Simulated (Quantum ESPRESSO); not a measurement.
# KBr (Fm-3m): from Born charge to LO-TO splitting

How high does the longitudinal optical mode of KBr (Fm-3m) lie, given the transverse one, the Born charge and ε∞?

Method: DFT LDA, scalar-relativistic, plane waves, PseudoDojo norm-conserving pseudopotentials, in Quantum ESPRESSO 7.5.

### Step 1. Set-up

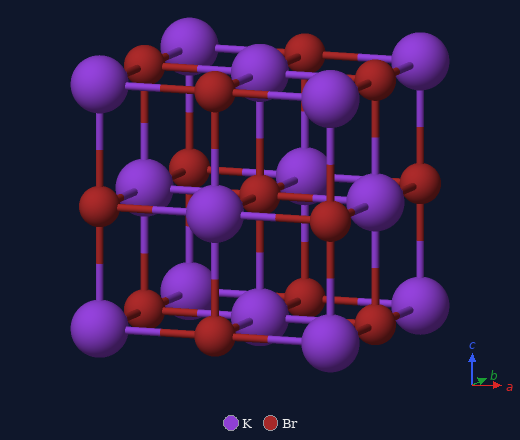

The starting structure, seen slightly off an axis (potassium purple, bromine red). This picture shows the conventional cell, with its axes. Some periodic images of atoms are drawn too.

As a file:

```
K Br
1.0
     0.00000    3.18493    3.18493
     3.18493    0.00000    3.18493
     3.18493    3.18493    0.00000
K Br
1 1
Cartesian
  0.0000 0.0000 0.0000
  3.1849 3.1849 3.1849
```

This is the cell after its relaxation at this level of theory, not the database cell from which that began.

### Step 2. What the response run gave

A linear-response run on the relaxed cell, with the response to an electric field; only its zone-centre results are used. Cutoff 72 Ry, k mesh 6×6×6.

The log of the run:

```text
[banners, grids, parts of the stress and lines that vanish by symmetry left out]
Program PHONON v.7.5
     Reading xml data from directory:

[...]
Exchange-correlation= PW
                           (   1   4   0   0   0   0   0)
[...]
kinetic-energy cut-off    =      72.0000  Ry
     charge density cut-off    =     288.0000  Ry
     convergence threshold     =      1.0E-18
[...]
Exchange-correlation= PW
                           (   1   4   0   0   0   0   0)
[...]
q = (   0.0000000   0.0000000   0.0000000 )
     49 Sym.Ops. (with q -> -q+G )
     G cutoff =  528.5192  (  35845 G-vectors)     FFT grid: ( 45, 45, 45)
     number of k points=    16
[...]
Mode symmetry, O_h (m-3m)  point group:
[...]
Dielectric constant
[...]
End of electric fields calculation
          Dielectric constant in cartesian axis
          (       2.766023354       0.000000000      -0.000000000 )
          (       0.000000000       2.766023354       0.000000000 )
          (      -0.000000000      -0.000000000       2.766023354 )
          Effective charges (d Force / dE) in cartesian axis without acoustic sum rule applied (asr)
           atom    1  K     Mean Z*:        1.10168
      Ex  (        1.10168       -0.00000       -0.00000 )
      Ey  (       -0.00000        1.10168       -0.00000 )
      Ez  (       -0.00000       -0.00000        1.10168 )
           atom    2  Br    Mean Z*:       -1.10422
      Ex  (       -1.10422       -0.00000        0.00000 )
      Ey  (        0.00000       -1.10422       -0.00000 )
      Ez  (        0.00000       -0.00000       -1.10422 )
          Effective charges Sum: Mean:       -0.00254
[...]
Effective charges (d Force / dE) in cartesian axis with asr applied:
           atom    1  K     Mean Z*:        1.10295
[...]
atom    2  Br    Mean Z*:       -1.10295
[...]
Representation #   1 modes #   1   2   3
[...]
End of self-consistent calculation
     Convergence has been achieved
     Representation #   2 modes #   4   5   6
[...]
End of self-consistent calculation
     Convergence has been achieved
[...]
Dielectric constant in cartesian axis
          (       2.766023354       0.000000000      -0.000000000 )
          (       0.000000000       2.766023354       0.000000000 )
          (      -0.000000000      -0.000000000       2.766023354 )
          Effective charges (d Force / dE) in cartesian axis without acoustic sum rule applied (asr)
           atom    1  K     Mean Z*:        1.10168
      Ex  (        1.10168       -0.00000       -0.00000 )
      Ey  (       -0.00000        1.10168       -0.00000 )
      Ez  (       -0.00000       -0.00000        1.10168 )
           atom    2  Br    Mean Z*:       -1.10422
      Ex  (       -1.10422       -0.00000        0.00000 )
      Ey  (        0.00000       -1.10422       -0.00000 )
      Ez  (        0.00000       -0.00000       -1.10422 )
          Effective charges Sum: Mean:       -0.00254
[...]
Effective charges (d Force / dE) in cartesian axis with asr applied:
           atom    1  K     Mean Z*:        1.10295
[...]
atom    2  Br    Mean Z*:       -1.10295
[...]
q = (    0.000000000   0.000000000   0.000000000 )
[...]
freq (    1) =      -0.010080 [THz] =      -0.336238 [cm-1]
     freq (    2) =      -0.010080 [THz] =      -0.336238 [cm-1]
     freq (    3) =      -0.010080 [THz] =      -0.336238 [cm-1]
     freq (    4) =       3.899210 [THz] =     130.063650 [cm-1]
     freq (    5) =       3.899210 [THz] =     130.063650 [cm-1]
     freq (    6) =       3.899210 [THz] =     130.063650 [cm-1]
[...]
Mode symmetry, O_h (m-3m)  point group:
     freq (   1-   3) =         -0.3  [cm-1]   --> T_1u G_15  G_4- I
     freq (   4-   6) =        130.1  [cm-1]   --> T_1u G_15  G_4- I

   JOB DONE.
```

| quantity | value |
| --- | --- |
| cell volume Ω (Å³) | 64.615 |
| mass of K (u) | 39.098 |
| mass of Br (u) | 79.904 |
| Born charge of K, raw (e) | 1.102 |
| Born charge of Br, raw (e) | -1.104 |
| ε∞ | 2.766 |
| ω(TO) after the sum rule (cm⁻¹) | 130.1 |

### Step 3. The calculation

The charges must sum to zero over the cell; taking off their mean, -0.001 e, leaves Z* = 1.103 e on K. In the polar mode K moves against Br, so the reduced mass is μ = 39.10 × 79.90 / 119.00 = 26.253 u.

A longitudinal wave builds up a field that adds to the restoring force: ω(LO)² = ω(TO)² + 4π Z*² / (μ Ω ε∞), in Hartree atomic units. With μ = 47855 electron masses and Ω = 436.04 bohr³ the second term is 2.6486e-07 Ha², or 12758 cm⁻² (1 Ha = 219474.6 cm⁻¹).

So ω(LO) = √(16916 + 12758) = 172.3 cm⁻¹, and by the Lyddane-Sachs-Teller relation ε₀ = ε∞ (ω(LO)/ω(TO))² = 4.85.

### Step 4. Check against the program

The analysis program adds the same non-analytic term to the full matrix, here for q along (1 0 0).

The log of the run:

```text
[banner, memory and clock lines left out]
Program DYNMAT v.7.5

     Reading Dynamical Matrix from file g.dyn
     ...Force constants read
     ...epsilon and Z* read

     Polarizability (A^3 units)
     multiply by 0.629456 for Clausius-Mossotti correction
         9.080650    0.000000   -0.000000
         0.000000    9.080650   -0.000000
        -0.000000    0.000000    9.080650

     IR activities are in (D/A)^2/amu units

# mode   [cm-1]    [THz]      IR
    1     -0.00   -0.0000    0.0000
    2     -0.00   -0.0000    0.0000
    3      0.00    0.0000    0.0000
    4    130.06    3.8992    1.0691
    5    130.06    3.8992    1.0691
    6    172.26    5.1643    1.0691
```

ε₀ comes from the program's run without a direction of q.

| quantity | by hand | program |
| --- | --- | --- |
| ω(LO) (cm⁻¹) | 172.3 | 172.3 |
| ε₀ | 4.85 | 4.85 |

### Step 5. Outcome

```yaml
to_mode: 130.1 cm⁻¹
lo_mode: 172.3 cm⁻¹
static_dielectric_constant: 4.852
```

In words: The LO mode of KBr (Fm-3m) lies at 172 cm⁻¹, 42 cm⁻¹ above the TO mode; the formula meets the program within 0.1 cm⁻¹, as it must for a cubic crystal with one polar mode. ω(LO)² − ω(TO)² goes with Z*²/ε∞: an error of 5 % in ε∞ would move the LO mode by 1.8 cm⁻¹, and semilocal functionals tend to overestimate ε∞. These are harmonic values at zero temperature, at the volume of this functional, for the structure held cubic; stability elsewhere in the zone is no part of this calculation.

Wall times in the study that this comes from, which may hold more runs than are used here (LDA, KBr, 2 atoms, k-mesh 6×6×6, cutoff 72 Ry), on shared hosts:

| program | run | hardware | runs | wall time |
| --- | --- | --- | --- | --- |
| Quantum ESPRESSO's pw.x | SCF | 4 MPI ranks of Intel Xeon at 2.70GHz | 1 | 8.9 s |
| Quantum ESPRESSO's ph.x | phonons by linear response | 4 MPI ranks of Intel Xeon at 2.70GHz | 1 | 2.2 min |
| Quantum ESPRESSO's dynmat.x | zone-centre modes, IR and Raman | 1 thread of Intel Xeon at 2.70GHz | 2 | 0.73 s each |

Each time is that of one step. Some steps read the files of earlier runs, which need not all be listed here.

[Host names and launcher messages were left out of these logs when they were recorded.]

[Logs are printed without paths, hosts, clocks, repeated set-up lines and the standing remarks that a program may print on its own settings, such as how far it seeks lower states.]

[Hosts, paths, dates, database ids (printed as entryN), source tags and the programs' standing remarks are cut or masked in the printed files.]
